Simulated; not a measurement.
**B_C-B_C (0) in a 64-atom cell of C (Fd-3m)**

Wanted: the geometry of B_C-B_C at charge 0 in C (Fd-3m), and the states that it brings. We take a cell of 64 host atoms with 2 B put on sites of the host.

Method: plane-wave PAW DFT, r2SCAN; relaxation and single points of a defect supercell.

## Step 1: Starting point

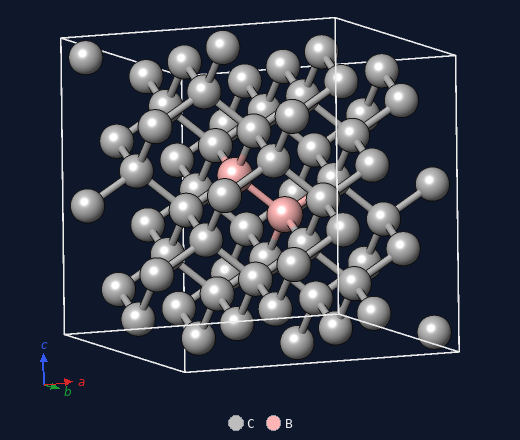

The cell as given, slightly off an axis (carbon light grey, boron pink). Bonds to atoms that aren't drawn are left out.

The cell holds 64 atoms: 62 C and 2 B. Its edges and angles: a = 7.120 Å, b = 7.120 Å, c = 7.120 Å, α = 90.0°, β = 90.0°, γ = 90.0°. It derives from C (space group Fd-3m). Nearest the centre at fractional (0.438, 0.438, 0.562): B16 at 0.77 Å, B57 at 0.77 Å, C61 at 1.94 Å, C27 at 1.94 Å, C42 at 1.94 Å, C12 at 1.94 Å, C38 at 1.94 Å, C23 at 1.94 Å.

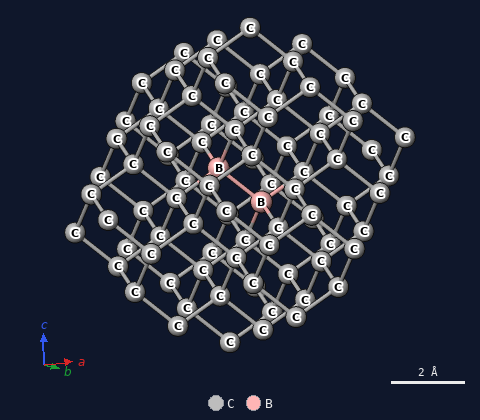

The atoms within 5 Å of the centre.

As a file:

```xyz
64
Lattice="7.1203 0.0000 0.0000 0.0000 7.1203 0.0000 0.0000 0.0000 7.1203" Properties=species:S:1:pos:R:3 pbc="T T T"
C     0.0000    0.0000    0.0000
C     0.0000    1.7801    1.7801
C     1.7801    0.0000    1.7801
C     1.7801    1.7801    0.0000
C     0.8900    0.8900    0.8900
C     0.8900    2.6701    2.6701
C     2.6701    0.8900    2.6701
C     2.6701    2.6701    0.8900
C     0.0000    0.0000    3.5602
C     0.0000    1.7801    5.3403
C     1.7801    0.0000    5.3403
C     1.7801    1.7801    3.5602
C     0.8900    0.8900    4.4502
C     0.8900    2.6701    6.2303
C     2.6701    0.8900    6.2303
B     2.6701    2.6701    4.4502
C     0.0000    3.5602    0.0000
C     0.0000    5.3403    1.7801
C     1.7801    3.5602    1.7801
C     1.7801    5.3403    0.0000
C     0.8900    4.4502    0.8900
C     0.8900    6.2303    2.6701
C     2.6701    4.4502    2.6701
C     2.6701    6.2303    0.8900
C     0.0000    3.5602    3.5602
C     0.0000    5.3403    5.3403
C     1.7801    3.5602    5.3403
C     1.7801    5.3403    3.5602
C     0.8900    4.4502    4.4502
C     0.8900    6.2303    6.2303
C     2.6701    4.4502    6.2303
C     2.6701    6.2303    4.4502
C     3.5602    0.0000    0.0000
C     3.5602    1.7801    1.7801
C     5.3403    0.0000    1.7801
C     5.3403    1.7801    0.0000
C     4.4502    0.8900    0.8900
C     4.4502    2.6701    2.6701
C     6.2303    0.8900    2.6701
C     6.2303    2.6701    0.8900
C     3.5602    0.0000    3.5602
C     3.5602    1.7801    5.3403
C     5.3403    0.0000    5.3403
C     5.3403    1.7801    3.5602
C     4.4502    0.8900    4.4502
C     4.4502    2.6701    6.2303
C     6.2303    0.8900    6.2303
C     6.2303    2.6701    4.4502
C     3.5602    3.5602    0.0000
C     3.5602    5.3403    1.7801
C     5.3403    3.5602    1.7801
C     5.3403    5.3403    0.0000
C     4.4502    4.4502    0.8900
C     4.4502    6.2303    2.6701
C     6.2303    4.4502    2.6701
C     6.2303    6.2303    0.8900
B     3.5602    3.5602    3.5602
C     3.5602    5.3403    5.3403
C     5.3403    3.5602    5.3403
C     5.3403    5.3403    3.5602
C     4.4502    4.4502    4.4502
C     4.4502    6.2303    6.2303
C     6.2303    4.4502    6.2303
C     6.2303    6.2303    4.4502
```

Known beforehand: the electronic dielectric constant, 5.88, and the static one, 5.88, computed on the host (DFPT, PBEsol, on the r2SCAN cell), and a cell off the functional's own equilibrium shifts the ionic part.

The cell's shortest repeat is 7.1 Å.

## Step 2: Relaxation, r2SCAN

Random displacements of about 0.05 Å break the site symmetry at the start, so that the relaxation can reach a distorted minimum if there is one. Forces are taken at the zone centre alone.

File q0.relax_smeared/input.yaml:

```yaml
crystal:
  lattice:
    - [3.56017302, 0.0, 0.0]
    - [0.0, 3.56017302, 0.0]
    - [0.0, 0.0, 3.56017302]
  atoms:
    - { symbol: C, position: [0.0, 0.0, 0.0] }
    - { symbol: C, position: [0.0, 0.5, 0.5] }
    - { symbol: C, position: [0.5, 0.0, 0.5] }
    - { symbol: C, position: [0.5, 0.5, 0.0] }
    - { symbol: C, position: [0.25, 0.25, 0.25] }
    - { symbol: C, position: [0.25, 0.75, 0.75] }
    - { symbol: C, position: [0.75, 0.25, 0.75] }
    - { symbol: C, position: [0.75, 0.75, 0.25] }
  supercell: [2, 2, 2]
  defects:
    - { substitution: { at: 56, symbol: B } }
    - { substitution: { at: 15, symbol: B } }
basis:
  ecutwfc: 500
  xc_grid: 2
hamiltonian:
  xc: r2scan
kpoints:
  mp_grid: { grid: [1, 1, 1] }
scf:
  occupations: { method: fermi_dirac, width: 0.01 }
  max_iter: 60
output:
  forces: true
  charged_corrections:
    epsilon: 5.88
    static_epsilon: 5.88
    defect_position: [0.4375, 0.4375, 0.5625]
relax:
  f_tol: 0.01
  max_steps: 80
  random_displacement: { amplitude: 0.05, seed: 1518 }
checkpoint:
  write: "../q0.relax_smeared.run"
  compress: false
  write_wavefunctions: true
  write_every: 100000
```

On the command line:

```bash
$ dft run input.yaml --threads 4 --pin off --max-ram 9420MiB --backend cpu --events-out ev --progress --plain --runs-dir out
```

Numbers of over 12 decimals in the logs are rounded to 6 here.

Log:

```text
[... repeated set-up lines and file paths are left out, and long positions are rounded to six places ...]
Engine: dft, aarch64-unknown-linux-gnu
Pseudopotentials: kind: paw
Pseudopotential: C, paw, valence charge 4, recommended cutoff 500 eV (meta_gga), C.paw
Pseudopotential: B, paw, valence charge 3, recommended cutoff 500 eV (meta_gga), B.paw
Functional definition: r2SCAN
  parameter k0 = 0.174
  parameter k1 = 0.065
  parameter a1 = 4.9479
  exchange = r2scan_x(k0 = k0, k1 = k1, a1 = a1)
  correlation = r2scan_c
Crystal: 64 atoms, lattice volume = 360.997 Å³
Basis set: ecut = 500 eV, 9093 PW (Γ), exchange–correlation on 108×108×108 points (8 copies of the dense FFT grid, shifted against one another)
Bands: 191, of which v1, the nominal top of the filled ones, is band 127 counted from 1 (126 counted from 0)
Symmetry: 1 space group operations
k-points: 1
Non-local potential: C, projectors of the file, l = 0: 2, l = 1: 2, l = 2: 1
Non-local potential: B, projectors of the file, l = 0: 2, l = 1: 2, l = 2: 1
PAW form: soft (Blöchl's): semilocal exchange-correlation on the pseudo side does not see the compensation charge
PAW frozen core: C, regenerated for the run's functional (the file was generated under x = pbe(κ = 0.804, μ = 0.219515), c = pbe(β = 0.066725))
PAW frozen core: B, regenerated for the run's functional (the file was generated under x = pbe(κ = 0.804, μ = 0.219515), c = pbe(β = 0.066725))
PAW one-centre angular grid: C, 302 points (default); XC on 239 of its mesh's 2573 points in the sphere
PAW one-centre angular grid: B, 302 points (default); XC on 160 Gauss nodes
Initial density: superposition of atomic densities (neutral atoms: chi_scale 0, normalization atom), corrected by the library's trained network
Initial wavefunctions: pseudopotential atomic-orbital guess
Functional: x = r2scan, c = r2scan; τ floored in thin density (d = 2e-4 eV/Å³)
SCF iter   1: F=—  HF=-15895.670985 eV  |F-HF|=—  |Δ(HF+E_count)|=         —  Δρ=1.50e-2  dr2=7.43e-1  dr2_τ=1.31e1  ethr=1.77e-3  ⟨swp⟩=6.0  Hψ=854  notcnv=0  defer=38
preconditioner: auto → Resta (q_TF=auto, 2.573 Å⁻¹)  ε∞=4.0  [insulator: Δε(μ)=0.156 eV  Ē_g=17.997 eV  σ=0.010 eV  W_gap=1.00  n_scr=92 (ndim 8)  ℏωp=31.1 eV  f_vac=0.000  D(μ)=0.17/eV (n_scr^D=0)  ε∞_Penn≈4.0]
SCF iter   2: F=—  HF=-15897.441309 eV  |F-HF|=—  |Δ(HF+E_count)|=    1.77e0  Δρ=7.03e-3  dr2=1.27e-1  dr2_τ=1.39e-2  ethr=2.93e-4  ⟨swp⟩=2.0  Hψ=333  notcnv=0  defer=58
SCF iter   3: F=—  HF=-15897.439513 eV  |F-HF|=—  |Δ(HF+E_count)|=   1.80e-3  Δρ=4.87e-3  dr2=5.18e-2  dr2_τ=3.30e-3  ethr=5.00e-5  ⟨swp⟩=3.0  Hψ=190  notcnv=0  defer=58
SCF iter   4: F=—  HF=-15897.438665 eV  |F-HF|=—  |Δ(HF+E_count)|=   8.48e-4  Δρ=1.99e-3  dr2=1.54e-2  dr2_τ=1.02e-3  ethr=2.04e-5  ⟨swp⟩=2.0  Hψ=222  notcnv=0  defer=58
SCF iter   5: F=—  HF=-15897.437588 eV  |F-HF|=—  |Δ(HF+E_count)|=   1.08e-3  Δρ=6.26e-4  dr2=1.15e-3  dr2_τ=2.07e-4  ethr=6.05e-6  ⟨swp⟩=2.0  Hψ=140  notcnv=0  defer=58
SCF iter   6: F=—  HF=-15897.437622 eV  |F-HF|=—  |Δ(HF+E_count)|=   3.41e-5  Δρ=3.27e-4  dr2=3.29e-4  dr2_τ=1.06e-5  ethr=4.54e-7  ⟨swp⟩=2.0  Hψ=222  notcnv=0  defer=58
SCF iter   7: F=—  HF=-15897.437625 eV  |F-HF|=—  |Δ(HF+E_count)|=   2.85e-6  Δρ=5.47e-5  dr2=4.91e-6  dr2_τ=5.03e-7  ethr=1.29e-7  ⟨swp⟩=2.0  Hψ=140  notcnv=0  defer=58
SCF iter   8: F=-15897.437626 eV  HF=-15897.437628 eV  |F-HF|=1.43e-6  |Δ(HF+E_count)|=   3.10e-6  Δρ=2.74e-5  dr2=2.35e-6  dr2_τ=1.29e-7  ethr=9.84e-10  ⟨swp⟩=4.0  Hψ=556  notcnv=0
SCF 1 converged in 8 iterations: F = -15897.437626 eV  dr2 = 2.35e-6
  greatest PAW one-centre occupation: 0.670 electrons in one spin orbital (limit 2), on the C atom at site 41 (counted from 0), in its partial waves of l = 0
relax step   1: F+E_penalty+E_count = -15897.43762628 eV  Δ(F+E_penalty+E_count) = +0.000e0 eV  max|allowed force component| = 5.554e0 eV/Å  Δτ_max = 0.0000 Å  (8 SCF iters, dr2 threshold 2.50e-6 eV, accepted)
[... the SCF cycles and remarks between the steps are left out from here to the last step ...]
relax step   2: F+E_penalty+E_count = -15900.90736871 eV  Δ(F+E_penalty+E_count) = -3.470e0 eV  max|allowed force component| = 2.883e0 eV/Å  Δτ_max = 0.0720 Å  (6 SCF iters, dr2 threshold 1.00e-4 eV, accepted)
relax step   3: F+E_penalty+E_count = -15902.02973304 eV  Δ(F+E_penalty+E_count) = -1.122e0 eV  max|allowed force component| = 1.073e0 eV/Å  Δτ_max = 0.1435 Å  (5 SCF iters, dr2 threshold 1.00e-4 eV, accepted)
relax step   4: F+E_penalty+E_count = -15902.11803222 eV  Δ(F+E_penalty+E_count) = -8.830e-2 eV  max|allowed force component| = 7.225e-1 eV/Å  Δτ_max = 0.0427 Å  (5 SCF iters, dr2 threshold 1.00e-4 eV, accepted)
relax step   5: F+E_penalty+E_count = -15902.18473920 eV  Δ(F+E_penalty+E_count) = -6.671e-2 eV  max|allowed force component| = 1.010e-1 eV/Å  Δτ_max = 0.0187 Å  (4 SCF iters, dr2 threshold 7.24e-5 eV, accepted)
relax step   6: F+E_penalty+E_count = -15902.18822294 eV  Δ(F+E_penalty+E_count) = -3.484e-3 eV  max|allowed force component| = 3.213e-2 eV/Å  Δτ_max = 0.0087 Å  (5 SCF iters, dr2 threshold 6.38e-7 eV, accepted)
relax step   7: F+E_penalty+E_count = -15902.18852101 eV  Δ(F+E_penalty+E_count) = -2.981e-4 eV  max|allowed force component| = 1.513e-2 eV/Å  Δτ_max = 0.0014 Å  (4 SCF iters, accepted)
SCF iter   1: F=—  HF=-15902.188530 eV  |F-HF|=—  |Δ(HF+E_count)|=         —  Δρ=1.10e-4  dr2=7.12e-5  dr2_τ=1.31e-5  ethr=1.63e-7  ⟨swp⟩=4.0  Hψ=434  notcnv=0  defer=57
SCF iter   2: F=—  HF=-15902.188546 eV  |F-HF|=—  |Δ(HF+E_count)|=   1.62e-5  Δρ=4.46e-5  dr2=5.99e-6  dr2_τ=4.39e-7  ethr=2.80e-8  ⟨swp⟩=2.0  Hψ=243  notcnv=0  defer=57
SCF iter   3: F=—  HF=-15902.188545 eV  |F-HF|=—  |Δ(HF+E_count)|=   1.08e-6  Δρ=1.39e-5  dr2=5.02e-7  dr2_τ=1.66e-8  ethr=2.36e-9  ⟨swp⟩=2.0  Hψ=217  notcnv=0  defer=57
SCF iter   4: F=-15902.188545 eV  HF=-15902.188545 eV  |F-HF|=1.82e-12  |Δ(HF+E_count)|=   7.48e-8  Δρ=1.70e-6  dr2=6.72e-9  dr2_τ=5.98e-10  ethr=3.94e-11  ⟨swp⟩=5.0  Hψ=577  notcnv=0
SCF 8 converged in 4 iterations: F = -15902.188545 eV  dr2 = 6.72e-9
relax step   8: F+E_penalty+E_count = -15902.18854484 eV  Δ(F+E_penalty+E_count) = -2.383e-5 eV  max|allowed force component| = 3.856e-3 eV/Å  Δτ_max = 0.0011 Å  (4 SCF iters, accepted)
NSCF: frozen V_eff on 1 k-points
the band table was solved once a step of the walk had ended and its energy, with any forces and stress, was formed, with the checks that follow a solve (976 applications of the Hamiltonian). They found nothing against the state; [...]
iter 1 solved again at ethr=2.65e-12 eV; its pass at ethr=3.10e-3 eV (dr2=6.74e-9 eV) is discarded
SCF iter   1: F=—  HF=-15902.188545 eV  |F-HF|=—  |Δ(HF+E_count)|=         —  Δρ=1.70e-6  dr2=6.73e-9  dr2_τ=5.99e-10  ethr=2.65e-12  ⟨swp⟩=1.0  Hψ=531  notcnv=0
SCF iter   2: F=-15902.188545 eV  HF=-15902.188545 eV  |F-HF|=5.60e-10  |Δ(HF+E_count)|=  7.22e-10  Δρ=9.43e-7  dr2=1.85e-9  dr2_τ=7.89e-11  ethr=2.65e-12  ⟨swp⟩=3.0  Hψ=351  notcnv=0
SCF 9 converged in 2 iterations: F = -15902.188545 eV  dr2 = 1.85e-9
NSCF: frozen V_eff on 1 k-points
the band table was solved once a step of the walk had ended and its energy, with any forces and stress, was formed, with the checks that follow a solve (666 applications of the Hamiltonian). They found nothing against the state; [...]
SCF converged after 2 iterations
Free energy (F): -15902.188545 eV
Harris-Foulkes:  -15902.188545 eV  (|F-HF|=5.60e-10)
Internal energy: -15902.188545 eV  (E = F + TS)
E sigma→0 (E₀):  -15902.188545 eV
Fermi energy:    14.159724 eV
--- Per-component energies (eV) ---
  E_band       = 992.039977
  E_kinetic    = 5857.577496
  E_local      = -3876.796595  (includes V_loc(G=0)·N_el)
  E_nonlocal   = 1656.965385
  E_hartree    = 876.036880
  E_xc         = -3042.082727
  E_vxc        = -4199.642376  (∫ρ·V_xc dr)
  E_paw        = -6409.863904  (= ΣΔE_a)
  E_vpaw       = -419.363885  (= ΣTr[D̂ρ^β])
  E_aug_tail   = 0.000260  (compensation charges beyond the density's cutoff)
  E_vtau       = 221.225825  (kinetic-family band-sum trace: ∫τ·v_τ [+ j·A + Jᵃ·Aᵃ] dr)
  E_ewald      = -10962.452484
  E_core_change = -1.572856  (= ΣΔE_core)
  E_smearing   = -0.000000  (= −TS)
  E_closure    = -0.000000  (closes the sum)
  Σ components = -15902.188545   (vs F -15902.188545, Δ=0.00e0)
--- Forces (eV/Å), atoms counted from 1 ---
  atom   1  C     -0.00120004    -0.00065615     0.00053725
  atom   2  C      0.00025749    -0.00211968     0.00180097
  [... 9 atoms left out ...]
  atom  12  C     -0.00010752     0.00020568     0.00016142
  [... 3 atoms left out ...]
  atom  16  B      0.00148299     0.00151187    -0.00279053
  [... 6 atoms left out ...]
  atom  23  C      0.00124666    -0.00045728     0.00035915
  [... 3 atoms left out ...]
  atom  27  C      0.00010740    -0.00036480    -0.00006023
  [... 1 atom left out ...]
  atom  29  C     -0.00037011     0.00077516    -0.00046997
  [... 1 atom left out ...]
  atom  31  C     -0.00067606    -0.00053575    -0.00019295
  [... 6 atoms left out ...]
  atom  38  C      0.00002349     0.00044719     0.00051374
  [... 3 atoms left out ...]
  atom  42  C     -0.00087204     0.00041689    -0.00039494
  [... 14 atoms left out ...]
  atom  57  B     -0.00278078    -0.00253029     0.00289686
  [... 3 atoms left out ...]
  atom  61  C     -0.00002900    -0.00046255     0.00029184
  [... 3 atoms left out ...]
  max |Σ_I F_I| component: 2.43e-3 eV/Å
--- Band table (eV) ---
  k-point 0: bands = ["-9.3634", "-7.0798", "-7.0797", "-7.0201", [... 183 left out ...] "24.6147", "24.6998", "24.7396", "24.7396"]
--- Relaxed structure (8 steps of the walk, 8 accepted, 0 SCFs on fresh bases) ---
  F+E_penalty+E_count = -15902.18854484 eV   max|allowed force component| = 3.856e-3 eV/Å
  atoms:
    - { symbol: C, position: [0.001161, 0.000614, -0.000430] }
    - { symbol: C, position: [0.000362, 0.250490, 0.248896] }
    [... 9 atoms left out ...]
    - { symbol: C, position: [0.249426, 0.248878, 0.493167] }
    [... 3 atoms left out ...]
    - { symbol: B, position: [0.361914, 0.361368, 0.638821] }
    [... 6 atoms left out ...]
    - { symbol: C, position: [0.368858, 0.626457, 0.373724] }
    [... 3 atoms left out ...]
    - { symbol: C, position: [0.249425, 0.507018, 0.751307] }
    [... 1 atom left out ...]
    - { symbol: C, position: [0.124027, 0.626573, 0.625954] }
    [... 1 atom left out ...]
    - { symbol: C, position: [0.374779, 0.626577, 0.876705] }
    [... 6 atoms left out ...]
    - { symbol: C, position: [0.627001, 0.368317, 0.373721] }
    [... 3 atoms left out ...]
    - { symbol: C, position: [0.507565, 0.248879, 0.751306] }
    [... 14 atoms left out ...]
    - { symbol: B, position: [0.514520, 0.513975, 0.486204] }
    [... 3 atoms left out ...]
    - { symbol: C, position: [0.627002, 0.626459, 0.631862] }
    [... 3 atoms left out ...]
```

Elapsed: 58 s, on 4 threads of Arm Neoverse N1, shared host; peak memory 0.66 GiB.

The steps of the relaxation:

| step | energy less that of the first step (eV) | largest force component (eV/Å) |
| --- | --- | --- |
| 1 | 0.0000 | 5.5537 |
| 2 | -3.4697 | 2.8826 |
| 3 | -4.5921 | 1.0734 |
| 4 | -4.6804 | 0.7225 |
| 5 | -4.7471 | 0.1010 |
| 6 | -4.7506 | 0.0321 |
| 7 | -4.7509 | 0.0151 |
| 8 | -4.7509 | 0.0039 |

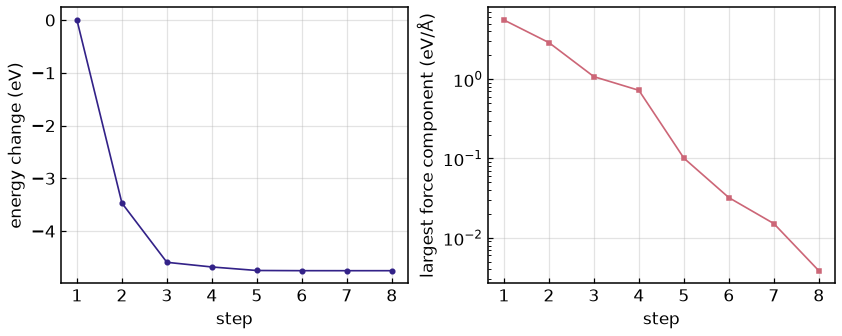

Energy and largest force along the relaxation.

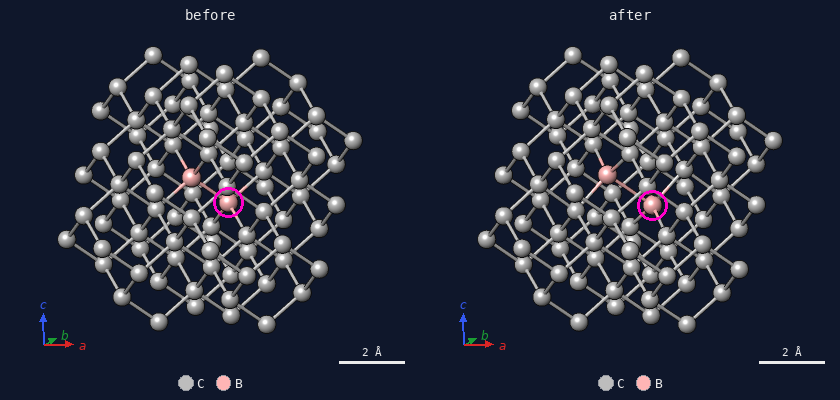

Before and after: the atoms that start within 5 Å of the centre. B57, which moves most, is ringed if it is among them.

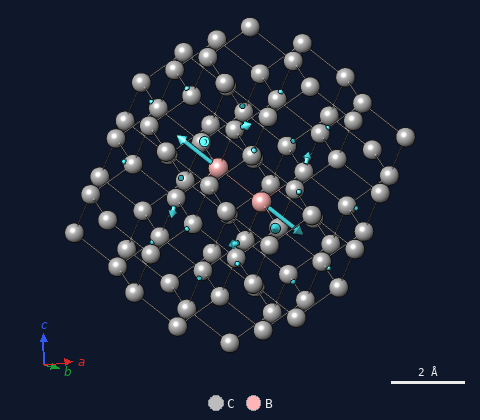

Displacements in the relaxation from the typed sites near the centre, exaggerated, the mean shift taken out; the longest in the cell stands for 0.17 Å.

The atoms that moved most (Å, from the sites as typed, ahead of the random displacement, the mean shift of all atoms taken out):

| atom | dx | dy | dz | length |
| --- | --- | --- | --- | --- |
| B57 | 0.098 | 0.098 | -0.098 | 0.170 |
| B16 | -0.098 | -0.098 | 0.098 | 0.170 |
| C23 | -0.049 | 0.009 | -0.009 | 0.051 |
| C42 | 0.049 | -0.009 | 0.009 | 0.050 |
| C27 | -0.009 | 0.049 | 0.009 | 0.050 |
| C38 | 0.009 | -0.049 | -0.009 | 0.050 |
| C12 | -0.009 | -0.009 | -0.049 | 0.050 |
| C61 | 0.009 | 0.009 | 0.049 | 0.050 |

The largest force component ends at 0.0039 eV/Å, within the tolerance of 0.01 eV/Å. The energy fell by 4.75 eV, counted from the randomly displaced start.

Neighbours of the ideal centre at the end:

```
atom  distance (Å)
 B16         0.937
 B57         0.945
 C12         1.960
 C27         1.961
 C23         1.964
 C42         1.965
 C38         1.967
 C61         1.968
```

[end of part 1 of 2]

[Logs are printed without paths, hosts, clocks, repeated set-up lines and the standing remarks that a program may print on its own settings, such as how far it seeks lower states.]

[Hosts, paths, dates, database ids (printed as entryN), source tags and the programs' standing remarks are cut or masked in the printed files.]

[A defect's name tells the site on which it was built; relaxed atoms can leave that site.]

[For some hosts the program warned that the k-mesh of the response run may be too coarse for force constants and the static dielectric constant; such warnings are not shown here.]
